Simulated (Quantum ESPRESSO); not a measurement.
# Band extrema and thermoelectric coefficients of CuCl, part 2 of 5

Aim: where do the bands of CuCl have their extrema, how heavy are electrons and holes, and what Seebeck coefficient follows?

Quantum ESPRESSO 7.5; DFT LDA, scalar-relativistic, plane waves, GBRV ultrasoft pseudopotentials.

So far, gap on the ground-state mesh (eV): step 2 (a first look on a coarse mesh) 0.391.

## Step 3: Relaxation

Gaps and masses hang on the geometry, which is therefore relaxed at this level first.

relax.in reads:

```
&control
   calculation = 'vc-relax'
   prefix = 'x'
   outdir = './tmp'
   pseudo_dir = './pseudo'
   tprnfor = .true.
   tstress = .true.
   forc_conv_thr = 2.0d-05
   etot_conv_thr = 1.0d-07
   nstep = 40
/
&system
   ibrav = 0
   nat = 2
   ntyp = 2
   ecutwfc = 45.0
   ecutrho = 270.0
   occupations = 'fixed'
   nbnd = 15
/
&electrons
   conv_thr = 1.0d-11
   mixing_beta = 0.7
   electron_maxstep = 100
/
&ions
/
&cell
   press_conv_thr = 0.1
/
ATOMIC_SPECIES
 Cu     63.5460  Cu.upf
 Cl     35.4500  Cl.upf
CELL_PARAMETERS angstrom
     1.917159045    1.106872290    3.068560000
    -1.917159045    1.106872290    3.068560000
     0.000000000   -2.213744581    3.068560000
ATOMIC_POSITIONS crystal
 Cu     0.987294000   0.987294000   0.987294000
 Cl     0.245706000   0.245706000   0.245706000
K_POINTS automatic
 12 12 12 0 0 0
```

On the command line:

```
OMP_NUM_THREADS=1 mpirun -n 4 pw.x -nk 4 -in relax.in > relax.out
```

What it wrote:

```text
[banner, memory and clock lines left out]
Program PWSCF v.7.5

     Message from routine setup:
     using ibrav=0 with symmetry is DISCOURAGED, use correct ibrav instead

     G-vector sticks info

     bravais-lattice index     =            0
     lattice parameter (alat)  =       7.1502  a.u.
     unit-cell volume          =     263.6563 (a.u.)^3
     number of atoms/cell      =            2
     number of atomic types    =            2
     number of electrons       =        26.00
     number of Kohn-Sham states=           15
     kinetic-energy cutoff     =      45.0000  Ry
     charge density cutoff     =     270.0000  Ry
     scf convergence threshold =      1.0E-11
     mixing beta               =       0.7000
     number of iterations used =            8  plain     mixing
     energy convergence thresh.=      1.0E-07
     force convergence thresh. =      2.0E-05
     press convergence thresh. =      1.0E-01
     Exchange-correlation=  SLA  PZ   NOGX NOGC
                           (   1   1   0   0   0   0   0)
     nstep                     =           40

     celldm(1)=   7.150242  celldm(2)=   0.000000  celldm(3)=   0.000000
     celldm(4)=   0.000000  celldm(5)=   0.000000  celldm(6)=   0.000000

     crystal axes: (cart. coord. in units of alat)
               a(1) = (   0.506683   0.292534   0.810985 )
               a(2) = (  -0.506683   0.292534   0.810985 )
               a(3) = (   0.000000  -0.585067   0.810985 )

     reciprocal axes: (cart. coord. in units 2 pi/alat)
               b(1) = (  0.986810  0.569735  0.411023 )
               b(2) = ( -0.986810  0.569735  0.411023 )
               b(3) = (  0.000000 -1.139470  0.411023 )

     PseudoPot. # 1 for Cu read from file:
     ./pseudo/Cu.upf
     Pseudo is Ultrasoft + core correction, Zval = 19.0
     Using radial grid of  867 points,  6 beta functions with:
                l(1) =   0
                l(2) =   0
                l(3) =   1
                l(4) =   1
                l(5) =   2
                l(6) =   2
     Q(r) pseudized with  8 coefficients,  rinner =    1.150   1.150   1.150
                                                       1.150   1.150

     PseudoPot. # 2 for Cl read from file:
     ./pseudo/Cl.upf
     Pseudo is Ultrasoft + core correction, Zval =  7.0
     Using radial grid of  909 points,  6 beta functions with:
                l(1) =   0
                l(2) =   0
                l(3) =   1
                l(4) =   1
                l(5) =   2
                l(6) =   2
     Q(r) pseudized with  8 coefficients,  rinner =    1.300   1.300   1.300
                                                       1.300   1.300

     atomic species   valence    mass     pseudopotential
     Cu               19.00    63.54600     Cu( 1.00)
     Cl                7.00    35.45000     Cl( 1.00)

      6 Sym. Ops. (no inversion) found

   Cartesian axes

     site n.     atom                  positions (alat units)
         1        Cu     tau(   1) = (  -0.0000000  -0.0000000   2.4020416  )
         2        Cl     tau(   2) = (   0.0000000  -0.0000000   0.5977916  )

     number of k points=   189

     Number of k-points >= 100: set verbosity='high' to print them.

     Dense  grid:    19771 G-vectors     FFT dimensions: (  40,  40,  40)

     Smooth grid:    10789 G-vectors     FFT dimensions: (  32,  32,  32)

     Initial potential from superposition of free atoms

     starting charge      25.0000, renormalised to      26.0000

     negative rho (up, down):  1.517E-02 0.000E+00
     Starting wfcs are   17 randomized atomic wfcs

     per-process dynamical memory:    38.4 Mb

     Self-consistent Calculation

     iteration #  1     ecut=    45.00 Ry     beta= 0.70
     Davidson diagonalization with overlap
     ethr =  1.00E-02,  avg # of iterations =  3.9

     negative rho (up, down):  1.390E-02 0.000E+00

     total energy              =    -436.17024366 Ry
     estimated scf accuracy    <       1.07400098 Ry

     iteration #  2     ecut=    45.00 Ry     beta= 0.70
     Davidson diagonalization with overlap
     ethr =  4.13E-03,  avg # of iterations =  3.9

     negative rho (up, down):  1.383E-02 0.000E+00

     total energy              =    -436.46036629 Ry
     estimated scf accuracy    <       3.57806816 Ry

     iteration #  3     ecut=    45.00 Ry     beta= 0.70
     Davidson diagonalization with overlap
     ethr =  4.13E-03,  avg # of iterations =  2.9

     negative rho (up, down):  1.394E-02 0.000E+00

     total energy              =    -436.86011208 Ry
     estimated scf accuracy    <       0.14708418 Ry

     iteration #  4     ecut=    45.00 Ry     beta= 0.70
     Davidson diagonalization with overlap
     ethr =  5.66E-04,  avg # of iterations =  2.6

     negative rho (up, down):  1.383E-02 0.000E+00

     total energy              =    -436.88290399 Ry
     estimated scf accuracy    <       0.00866535 Ry

     iteration #  5     ecut=    45.00 Ry     beta= 0.70
     Davidson diagonalization with overlap
     ethr =  3.33E-05,  avg # of iterations =  4.9

     negative rho (up, down):  1.373E-02 0.000E+00

     total energy              =    -436.88755343 Ry
     estimated scf accuracy    <       0.00096133 Ry

     iteration #  6     ecut=    45.00 Ry     beta= 0.70
     Davidson diagonalization with overlap
     ethr =  3.70E-06,  avg # of iterations =  4.2

     negative rho (up, down):  1.362E-02 0.000E+00

     total energy              =    -436.88774828 Ry
     estimated scf accuracy    <       0.00001180 Ry

     iteration #  7     ecut=    45.00 Ry     beta= 0.70
     Davidson diagonalization with overlap
     ethr =  4.54E-08,  avg # of iterations =  5.4

     negative rho (up, down):  1.358E-02 0.000E+00

     total energy              =    -436.88775875 Ry
     estimated scf accuracy    <       0.00001493 Ry

     iteration #  8     ecut=    45.00 Ry     beta= 0.70
     Davidson diagonalization with overlap
     ethr =  4.54E-08,  avg # of iterations =  4.2

     negative rho (up, down):  1.357E-02 0.000E+00

     total energy              =    -436.88776037 Ry
     estimated scf accuracy    <       0.00001980 Ry

     iteration #  9     ecut=    45.00 Ry     beta= 0.70
     Davidson diagonalization with overlap
     ethr =  4.54E-08,  avg # of iterations =  3.7

     negative rho (up, down):  1.357E-02 0.000E+00

     total energy              =    -436.88776365 Ry
     estimated scf accuracy    <       0.00000001 Ry

     iteration # 10     ecut=    45.00 Ry     beta= 0.70
     Davidson diagonalization with overlap
     ethr =  4.36E-11,  avg # of iterations =  7.6

[...]
Cu               0.9915043243        0.9915043243        0.9915043243
Cl               0.2414956757        0.2414956757        0.2414956757
End final coordinates

     Writing config-only to output data dir ./tmp/x.save/ :
     XML data file

     Final scf calculation at the relaxed structure.
     The G-vectors are recalculated for the final unit cell
     Results may differ from those at the preceding step.

     G-vector sticks info

     bravais-lattice index     =            0
     lattice parameter (alat)  =       7.1502  a.u.
     unit-cell volume          =     237.5147 (a.u.)^3
     number of atoms/cell      =            2
     number of atomic types    =            2
     number of electrons       =        26.00
     number of Kohn-Sham states=           15
     kinetic-energy cutoff     =      45.0000  Ry
     charge density cutoff     =     270.0000  Ry
     scf convergence threshold =      4.3E-13
     mixing beta               =       0.7000
     number of iterations used =            8  plain     mixing
     press convergence thresh. =      1.0E-01
     Exchange-correlation=  SLA  PZ   NOGX NOGC
                           (   1   1   0   0   0   0   0)

     celldm(1)=   7.150242  celldm(2)=   0.000000  celldm(3)=   0.000000
     celldm(4)=   0.000000  celldm(5)=   0.000000  celldm(6)=   0.000000

     crystal axes: (cart. coord. in units of alat)
               a(1) = (   0.486087   0.280643   0.793797 )
               a(2) = (  -0.486087   0.280643   0.793797 )
               a(3) = (  -0.000000  -0.561285   0.793797 )

     reciprocal axes: (cart. coord. in units 2 pi/alat)
               b(1) = (  1.028622  0.593875  0.419923 )
               b(2) = ( -1.028622  0.593875  0.419923 )
               b(3) = (  0.000000 -1.187750  0.419923 )

     PseudoPot. # 1 for Cu read from file:
     ./pseudo/Cu.upf
     Pseudo is Ultrasoft + core correction, Zval = 19.0
     Using radial grid of  867 points,  6 beta functions with:
                l(1) =   0
                l(2) =   0
                l(3) =   1
                l(4) =   1
                l(5) =   2
                l(6) =   2
     Q(r) pseudized with  8 coefficients,  rinner =    1.150   1.150   1.150
                                                       1.150   1.150

     PseudoPot. # 2 for Cl read from file:
     ./pseudo/Cl.upf
     Pseudo is Ultrasoft + core correction, Zval =  7.0
     Using radial grid of  909 points,  6 beta functions with:
                l(1) =   0
                l(2) =   0
                l(3) =   1
                l(4) =   1
                l(5) =   2
                l(6) =   2
     Q(r) pseudized with  8 coefficients,  rinner =    1.300   1.300   1.300
                                                       1.300   1.300

     atomic species   valence    mass     pseudopotential
     Cu               19.00    63.54600     Cu( 1.00)
     Cl                7.00    35.45000     Cl( 1.00)

      6 Sym. Ops. (no inversion) found

   Cartesian axes

     site n.     atom                  positions (alat units)
         1        Cu     tau(   1) = (  -0.0000000  -0.0000000   2.3611586  )
         2        Cl     tau(   2) = (   0.0000000  -0.0000000   0.5750954  )

     number of k points=   189

     Number of k-points >= 100: set verbosity='high' to print them.

     Dense  grid:    17933 G-vectors     FFT dimensions: (  40,  40,  40)

     Smooth grid:     9721 G-vectors     FFT dimensions: (  30,  30,  30)

     Initial potential from superposition of free atoms

     starting charge      25.0000, renormalised to      26.0000

[...]
Starting wfcs are   17 randomized atomic wfcs

     per-process dynamical memory:    54.7 Mb

     Self-consistent Calculation

[...]
c_bands:  1 eigenvalues not converged
     c_bands:  1 eigenvalues not converged
     c_bands:  1 eigenvalues not converged
     c_bands:  1 eigenvalues not converged
     c_bands:  1 eigenvalues not converged
     c_bands:  1 eigenvalues not converged
     c_bands:  1 eigenvalues not converged
     c_bands:  1 eigenvalues not converged
     c_bands:  1 eigenvalues not converged
     c_bands:  1 eigenvalues not converged
     c_bands:  1 eigenvalues not converged
[...]
total energy              =    -436.89308489 Ry
[...]
iteration # 15     ecut=    45.00 Ry     beta= 0.70
     Davidson diagonalization with overlap
     ethr =  1.08E-11,  avg # of iterations =  2.0

[...]
total energy              =    -436.89308489 Ry
     estimated scf accuracy    <          1.9E-10 Ry

     iteration # 16     ecut=    45.00 Ry     beta= 0.70
     Davidson diagonalization with overlap
     ethr =  7.17E-13,  avg # of iterations =  4.3

[...]
total energy              =    -436.89308489 Ry
     estimated scf accuracy    <          4.4E-13 Ry

     iteration # 17     ecut=    45.00 Ry     beta= 0.70
     Davidson diagonalization with overlap
     ethr =  1.00E-13,  avg # of iterations =  2.2

     negative rho (up, down):  1.341E-02 0.000E+00

     total energy              =    -436.89308489 Ry
     estimated scf accuracy    <          1.9E-12 Ry

     iteration # 18     ecut=    45.00 Ry     beta= 0.70
     Davidson diagonalization with overlap
     ethr =  1.00E-13,  avg # of iterations =  1.9

     negative rho (up, down):  1.341E-02 0.000E+00

     total energy              =    -436.89308489 Ry
     estimated scf accuracy    <          1.6E-11 Ry

     iteration # 19     ecut=    45.00 Ry     beta= 0.70
     Davidson diagonalization with overlap
     ethr =  1.00E-13,  avg # of iterations =  1.0

     negative rho (up, down):  1.341E-02 0.000E+00

     total energy              =    -436.89308489 Ry
     estimated scf accuracy    <          1.6E-11 Ry

     iteration # 20     ecut=    45.00 Ry     beta= 0.70
     Davidson diagonalization with overlap
     ethr =  1.00E-13,  avg # of iterations =  1.0

     negative rho (up, down):  1.341E-02 0.000E+00

     total energy              =    -436.89308489 Ry
     estimated scf accuracy    <          1.2E-11 Ry

     iteration # 21     ecut=    45.00 Ry     beta= 0.70
     Davidson diagonalization with overlap
     ethr =  1.00E-13,  avg # of iterations =  1.0

     negative rho (up, down):  1.341E-02 0.000E+00

     total energy              =    -436.89308489 Ry
     estimated scf accuracy    <          7.3E-12 Ry

     iteration # 22     ecut=    45.00 Ry     beta= 0.70
     Davidson diagonalization with overlap
     ethr =  1.00E-13,  avg # of iterations =  1.0

     negative rho (up, down):  1.341E-02 0.000E+00

     End of self-consistent calculation

     Number of k-points >= 100: set verbosity='high' to print the bands.

     highest occupied, lowest unoccupied level (ev):     8.4355    9.0620

!    total energy              =    -436.89308489 Ry
     estimated scf accuracy    <          4.3E-13 Ry

     The total energy is the sum of the following terms:
     one-electron contribution =    -373.76820156 Ry
     hartree contribution      =     197.59049369 Ry
     xc contribution           =     -47.79940127 Ry
     ewald contribution        =    -212.91597576 Ry

     convergence has been achieved in  22 iterations

     negative rho (up, down):  1.341E-02 0.000E+00

     Forces acting on atoms (cartesian axes, Ry/au):

     atom    1 type  1   force =     0.00000000   -0.00000000   -0.00000379
     atom    2 type  2   force =    -0.00000000    0.00000000    0.00000379

     Total force =     0.000005     Total SCF correction =     0.000000

     Computing stress (Cartesian axis) and pressure

     negative rho (up, down):  1.341E-02 0.000E+00
          total   stress  (Ry/bohr**3)                   (kbar)     P=        1.41
   0.00000956   0.00000000   0.00000000            1.41        0.00        0.00
  -0.00000000   0.00000956   0.00000000           -0.00        1.41        0.00
   0.00000000   0.00000000   0.00000961            0.00        0.00        1.41

     XML data file, charge density, pseudopotentials, collected wavefunctions
```

Run time: 3.7 min. Hardware: 4 MPI ranks of Arm Neoverse V2, shared host; peak memory 0.1 GiB; 15 min of CPU time.

Relaxation path:

```tsv
step	energy less that of the first step (eV)	largest force (eV/Å)	volume (Å³)
1	0.0000	0.0503	39.07
2	-0.0394	0.0606	37.89
3	-0.0758	0.0730	36.14
4	-0.0816	0.0681	34.99
5	-0.0820	0.0600	35.17
6	-0.0822	0.0478	35.21
7	-0.0823	0.0360	35.22
8	-0.0825	0.0200	35.22
9	-0.0827	0.0001	35.19
10	-0.0829	0.0138	35.18
11	-0.0831	0.0218	35.17
12	-0.0834	0.0217	35.17
13	-0.0836	0.0091	35.18
14	-0.0836	0.0022	35.19
15	-0.0836	0.0000	35.20
16	-0.0724	0.0001	35.20
```

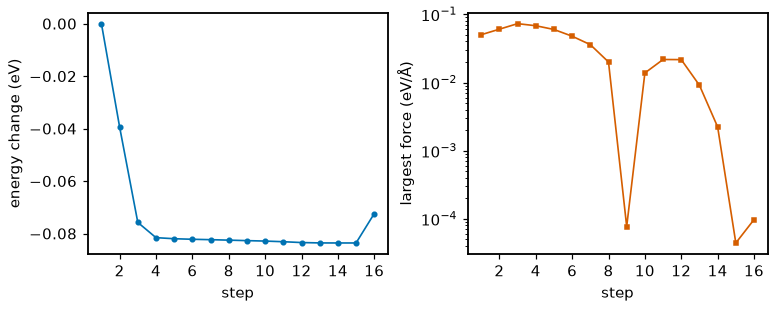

Energy and largest force along the relaxation.

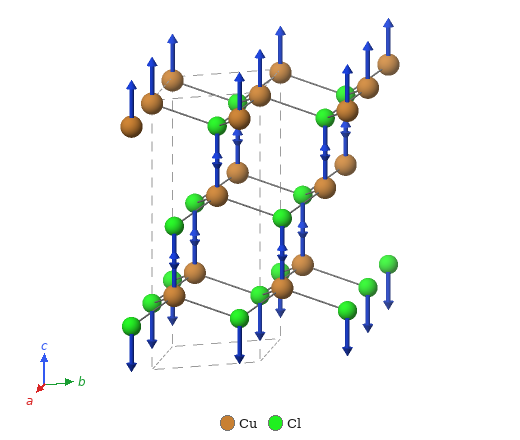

Displacements in the relaxation, exaggerated, measured against the changing cell; the longest in the cell stands for 0.04 Å. Bonds to atoms that aren't drawn are left out. 2×2×1 conventional cells are drawn. Some periodic images of atoms are drawn too.

```tsv
cell as run	before	after	change
a (Å)	3.784	3.679	-2.8 %
b (Å)	3.784	3.679	-2.8 %
c (Å)	3.784	3.679	-2.8 %
α (°)	60.89	60.00	-1.5 %
β (°)	60.89	60.00	-1.5 %
γ (°)	60.89	60.00	-1.5 %
volume (Å³/atom)	19.53	17.60	-9.9 %
```

The atoms that moved most (Å, as changes of fractional coordinates times the final cell):

```tsv
atom	dx	dy	dz	length
Cu1	0.000	0.000	0.038	0.038
Cl2	0.000	0.000	-0.038	0.038
```

Final coordinates:

```
Cu Cl
1.0
     1.83923    1.06188    3.00352
    -1.83923    1.06188    3.00352
     0.00000   -2.12376    3.00352
Cu Cl
1 1
Cartesian
  0.0000 0.0000 8.9340
  0.0000 0.0000 2.1760
```

This step gave:

```
free energy                  : -5944.2332 eV
energy per atom              : -2972.1166 eV
volume per atom              : 17.60 Å³
pressure                     : 0.141 GPa
gap on the ground-state mesh : 0.6265 eV
```

The relaxation ends with a largest force of 9.7e-5 eV/Å.

(Continued in part 3 of 5.)

[Launcher and loader lines and one remark on files are left out of these logs.]

[Logs are printed without paths, hosts, clocks, repeated set-up lines and the standing remarks that a program may print on its own settings, such as how far it seeks lower states.]

[Hosts, paths, dates, database ids (printed as entryN), source tags and the programs' standing remarks are cut or masked in the printed files.]
